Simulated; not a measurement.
# HBrCl (doublet): correlated methods under varied settings at distance Cl1–H2 along a hydrogen transfer = 1.279 Å

What do other methods and options give for HBrCl (doublet) at this geometry, and how long do they take?

Program: an electronic-structure code, Gaussian basis. Level of theory: the settings change from run to run. These are calculated values, not measurements.

11 further runs of the same task are left out: 7 that didn't finish, 4 set aside as unsound or not needed.

## 1. What is computed

The geometry derives from fragments relaxed apart (PBE0/def2-TZVP) and kept rigid, so it is no stationary point. A hydrogen atom is moved between rigid fragments. No spin-orbit coupling is included. The filled d shell of Br may be among the frozen orbitals whatever the setting's name suggests; the logs give the count.

3 atoms, charge 0, spin multiplicity 2.

Atoms are counted from 1 here; the program's logs count them from 0.

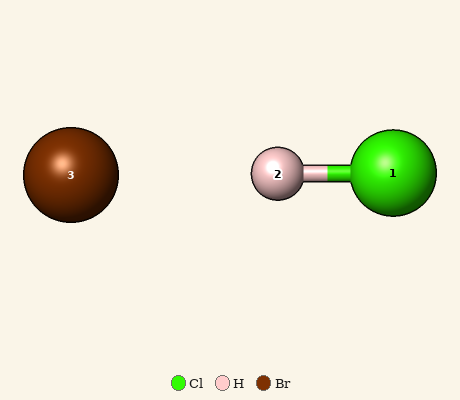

The structure; chlorine green, hydrogen pink, bromine brown; atoms are numbered from 1 in the order of the file.

## 2. HF/cc-pVDZ

Contents of in.yaml:

```yaml
crystal:
  periodic: [false, false, false]
  atoms:
    - {symbol: Cl, position_ang: [0.000000, 0.000000, -1.616600]}
    - {symbol: H, position_ang: [0.000000, 0.000000, -0.337800]}
    - {symbol: Br, position_ang: [0.000000, 0.000000, 1.954400]}
basis:
  gaussian: {orbitals: cc-pVDZ}
magnetization: {spin_polarized: false, initial_magnetization: 1}
hamiltonian: {xc: hf}
output: {orbitals: {seedname: orbitals}}
```

Launch:

```sh
$ dft run in.yaml --threads 1 --pin off --events-out ev --progress --plain --max-ram 2393MiB
```

Log:

```text
Functional definition: HF
  name "HF"
  cite "Fock, Z. Phys. 61, 126 (1930) doi:10.1007/BF01340294"
  parent pbe
  exchange = exact_x
  correlation = 0
555 factors; integrals over basis functions are off by at most 8.4e-4 eV
mean field evaluation 1: about -82516.5816 eV, gradient 1.2e1 eV
mean field evaluation 2: about -82516.5822 eV, gradient 1.2e1 eV
mean field evaluation 4: about -82517.1427 eV, gradient 1.0e0 eV
mean field evaluation 8: about -82517.1511 eV, gradient 7.0e-4 eV
mean field evaluation 16: about -82517.0773 eV, gradient 3.4e-1 eV
mean field evaluation 32: about -82516.9792 eV, gradient 2.3e0 eV
mean field -82517.15110336 eV, -3032.4493709146 hartree, gradient 9.5e-6 eV, S^2 0.750000; 2 other end points of the search recorded, 0 dependent functions left out
reference -82517.15110336 eV, -3032.4493709146 hartree; 27, 26 occupied and 23, 24 virtual orbitals, 555 factors
Total energy: -82517.15110336 eV, -3032.4493709146 hartree
```

Wall time 1.3 s (1 thread of Arm Neoverse V1, shared host).

## 3. CCSD on ROHF/STO-3G

in.yaml, as its differences from that of step 2:

```diff
@@ -7,5 +7,6 @@
 basis:
-  gaussian: {orbitals: cc-pVDZ}
+  gaussian: {orbitals: STO-3G}
 magnetization: {spin_polarized: false, initial_magnetization: 1}
-hamiltonian: {xc: hf}
-output: {orbitals: {seedname: orbitals}}
+correlation: {method: ccsd, electrons: outside_noble_gas}
+scf: {lower_state_search: off}
+output: {forces: true}
```

The command is unchanged.

Log:

```text
Functional definition: HF
  name "HF"
  cite "Fock, Z. Phys. 61, 126 (1930) doi:10.1007/BF01340294"
  parent pbe
  exchange = exact_x
  correlation = 0
these checks for a lower state are left out or cut short: starts, cluster_reference, orbital_swaps, neighbouring_geometries, increment
277 factors; integrals over basis functions are off by at most 2.2e-5 eV
mean field evaluation 1: about -81627.4858 eV, gradient 1.0e1 eV
mean field evaluation 2: about -81627.4950 eV, gradient 1.0e1 eV
mean field evaluation 4: about -81628.0547 eV, gradient 1.4e-1 eV
mean field evaluation 8: about -81628.0548 eV, gradient 6.4e-6 eV
mean field -81628.05476767 eV, -2999.7756832292 hartree, gradient 6.4e-6 eV, S^2 0.750000; 0 other end points of the search recorded, 0 dependent functions left out
19 core orbitals not correlated: weight in the atoms' cores, before any rotation towards them, 1.000 or more for the frozen orbitals, at most 0.000 for the correlated occupied ones
reference -81628.05476767 eV, -2999.7756832292 hartree; 8, 7 occupied and 1, 2 virtual orbitals, 277 factors
second order -0.33236917 eV of doubles, -0.00128355 eV of singles
cycle   1  -0.43055828 eV  change   -9.7e-2 eV  update   2.6e-2
cycle   2  -0.48557056 eV  change   -5.5e-2 eV  update   9.9e-3
cycle   3  -0.48565959 eV  change   -8.9e-5 eV  update   8.5e-4
cycle   4  -0.48558309 eV  change    7.6e-5 eV  update   2.9e-4
cycle   5  -0.48560932 eV  change   -2.6e-5 eV  update   9.1e-5
cycle   6  -0.48559830 eV  change    1.1e-5 eV  update   3.9e-5
cycle   7  -0.48560309 eV  change   -4.8e-6 eV  update   1.0e-5
cycle   8  -0.48560387 eV  change   -7.8e-7 eV  update   3.8e-6
cycle   9  -0.48560308 eV  change    7.9e-7 eV  update   7.3e-7
cycle  10  -0.48560324 eV  change   -1.6e-7 eV  update   2.0e-7
cycle  11  -0.48560330 eV  change   -5.3e-8 eV  update   9.9e-8
the calculation of the forces begins
Total energy: -81628.54037097 eV, -2999.7935288212 hartree
Atom 0 at     0.000000     0.000000    -1.616600 Å, force    -0.000000     0.000000    -2.888246 eV/Å
Atom 1 at     0.000000     0.000000    -0.337800 Å, force     0.000000     0.000000     2.686183 eV/Å
Atom 2 at     0.000000     0.000000     1.954400 Å, force    -0.000000    -0.000000     0.202064 eV/Å
Dipole moment:     0.000000     0.000000     0.485682 e Å
Checks for a lower state left out: starts, cluster_reference, orbital_swaps, neighbouring_geometries, increment
```

Run time: 0.39 s. Hardware: 1 thread of Arm Neoverse V1, shared host.

From the report: correlation -0.4856 eV; T1 0.003; largest double amplitude 0.09.

## 4. MP2 on ROHF/cc-pVDZ

in.yaml, as its differences from that of step 3:

```diff
@@ -7,6 +7,4 @@
 basis:
-  gaussian: {orbitals: STO-3G}
+  gaussian: {orbitals: cc-pVDZ}
 magnetization: {spin_polarized: false, initial_magnetization: 1}
-correlation: {method: ccsd, electrons: outside_noble_gas}
-scf: {lower_state_search: off}
-output: {forces: true}
+correlation: {method: mp2, electrons: all}
```

Launched as before.

Log:

```text
Functional definition: HF
  name "HF"
  cite "Fock, Z. Phys. 61, 126 (1930) doi:10.1007/BF01340294"
  parent pbe
  exchange = exact_x
  correlation = 0
555 factors; integrals over basis functions are off by at most 8.4e-4 eV
mean field evaluation 1: about -82516.5816 eV, gradient 1.2e1 eV
mean field evaluation 2: about -82516.5822 eV, gradient 1.2e1 eV
mean field evaluation 4: about -82517.1427 eV, gradient 1.0e0 eV
mean field evaluation 8: about -82517.1511 eV, gradient 7.0e-4 eV
mean field evaluation 16: about -82517.1511 eV, gradient 3.1e-3 eV
mean field evaluation 32: about -82517.0758 eV, gradient 6.4e-1 eV
mean field -82517.15110336 eV, -3032.4493709146 hartree, gradient 2.6e-6 eV, S^2 0.750000; 8 other end points of the search recorded, 0 dependent functions left out
mean field evaluation 64: about -82517.1850 eV, gradient 2.2e-1 eV
mean field evaluation 96: about -82517.1536 eV, gradient 1.5e0 eV
reference -82517.15110336 eV, -3032.4493709146 hartree; 27, 26 occupied and 23, 24 virtual orbitals, 555 factors
second order -7.35610577 eV of doubles, -0.06763724 eV of singles
Total energy: -82524.57484636 eV, -3032.7221884380 hartree
```

It took 3.7 s on 1 thread of Arm Neoverse V1, shared host.

## 5. MP2 on UHF/cc-pVDZ

in.yaml, as its differences from that of step 4:

```diff
@@ -8,3 +8,5 @@
   gaussian: {orbitals: cc-pVDZ}
-magnetization: {spin_polarized: false, initial_magnetization: 1}
-correlation: {method: mp2, electrons: all}
+magnetization: {spin_polarized: true, initial_magnetization: 1}
+hamiltonian: {pseudopotentials: {relativity: scalar}}
+correlation: {method: mp2, electrons: outside_noble_gas}
+output: {forces: true}
```

The command is unchanged.

Log:

```text
Functional definition: HF
  name "HF"
  cite "Fock, Z. Phys. 61, 126 (1930) doi:10.1007/BF01340294"
  parent pbe
  exchange = exact_x
  correlation = 0
554 factors; integrals over basis functions are off by at most 8.5e-4 eV
mean field evaluation 1: about -83221.3693 eV, gradient 9.0e0 eV
mean field evaluation 2: about -83221.3701 eV, gradient 9.0e0 eV
mean field evaluation 4: about -83222.0169 eV, gradient 9.1e-1 eV
mean field evaluation 8: about -83222.0282 eV, gradient 4.5e-5 eV
mean field evaluation 16: about -83222.0272 eV, gradient 3.4e-1 eV
mean field evaluation 32: about -83221.8791 eV, gradient 3.4e-3 eV
mean field evaluation 64: about -83222.0257 eV, gradient 5.4e-2 eV
mean field -83222.02815120 eV, -3058.3531246399 hartree, gradient 1.5e-6 eV, S^2 0.755705; 10 other end points of the search recorded, 0 dependent functions left out
19 core orbitals not correlated: weight in the atoms' cores, before any rotation towards them, 1.000 or more for the frozen orbitals, at most 0.000 for the correlated occupied ones
reference -83222.02815120 eV, -3058.3531246399 hartree; 8, 7 occupied and 23, 24 virtual orbitals, 554 factors
second order -6.58163674 eV of doubles, -0.00000000 eV of singles
the calculation of the forces begins
Total energy: -83228.60978794 eV, -3058.5949953290 hartree
Relativity: scalar
Atom 0 at     0.000000     0.000000    -1.616600 Å, force     0.000000    -0.000000    -0.617227 eV/Å
Atom 1 at     0.000000     0.000000    -0.337800 Å, force    -0.000000     0.000000     0.168536 eV/Å
Atom 2 at     0.000000     0.000000     1.954400 Å, force     0.000000    -0.000000     0.448691 eV/Å
Dipole moment:    -0.000000    -0.000000     0.443293 e Å
```

Wall time 4 s (1 thread of Arm Neoverse V1, shared host).

From the report: ⟨S²⟩ of the determinant 0.756 (pure doublet: 0.75).

## 6. The runs in one table

Where basis and cores are those of an earlier UCCSDT(Q)/cc-pVDZ run (-82524.7653 eV), and the state is the same kind, the miss against it is given.

| level | correlated | functions | energy (eV) | from UCCSDT(Q) (meV) | time |
| --- | --- | --- | --- | --- | --- |
| HF/cc-pVDZ |  | 50 | -82517.1511 | 7614.2 | 1.3 s |
| CCSD on ROHF/STO-3G | outside noble gas | 28 | -81628.5404 |  | 0.39 s |
| MP2 on ROHF/cc-pVDZ | all | 50 | -82524.5748 |  | 3.7 s |
| MP2 on UHF/cc-pVDZ (relativity set) | outside noble gas | 50 | -83228.6098 |  | 4 s |

## 7. What came out

```
quantity                                     value
    runs                                         4
quickest               CCSD on ROHF/STO-3G, 0.39 s
 slowest  MP2 on UHF/cc-pVDZ (relativity set), 4 s
```

In words: Total energies in different bases, with other cores or another treatment of relativity can't be set against each other. MP2 on UHF/cc-pVDZ (relativity set) took 10 times as long as CCSD on ROHF/STO-3G; the jobs differ in more than the method. Hartree-Fock, CASSCF and CASCI lack dynamic correlation by design.
